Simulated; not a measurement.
# Magnetic order in a calculation of GdNi

GdNi (space group Cmcm, No. 63). Collinear spins, PBE+U. Red arrows stand for moments up, blue ones for moments down; the arrows' direction in space is only a way to draw them. Other atoms are drawn small. Thin lines mark a cell that repeats in the calculation.

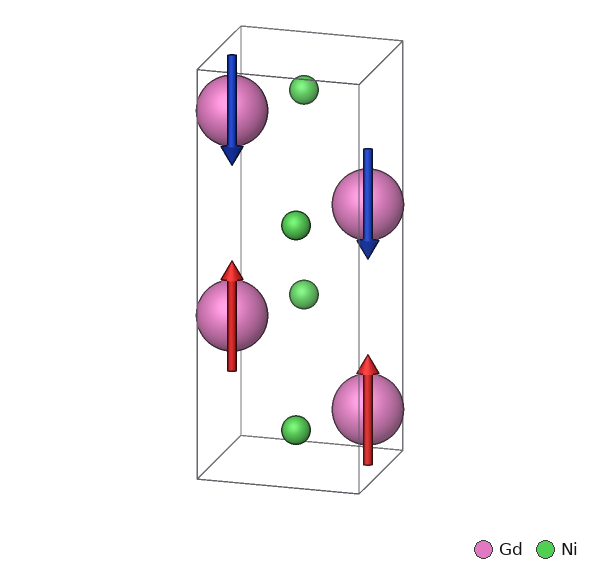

The Gd atoms carry 7.09 μB each, as the program attributes them to the atoms. Counted once each, as many moments point up as down, so the order is antiferromagnetic. Seen from any one Gd atom, of the 2 Gd at 3.59 Å, 1 is parallel and 1 antiparallel; of the 4 Gd at 3.64 Å, 2 are parallel and 2 antiparallel; both Gd at 3.78 Å are parallel. Whether this order is the lowest in energy takes runs of other orders to tell.

Run time: 2.5 min on 4 threads of Arm Neoverse V1, shared host (SCF, PBE+U, spin-polarised, GdNi, 8 atoms, k-mesh 10×10×5, cutoff 420 eV).
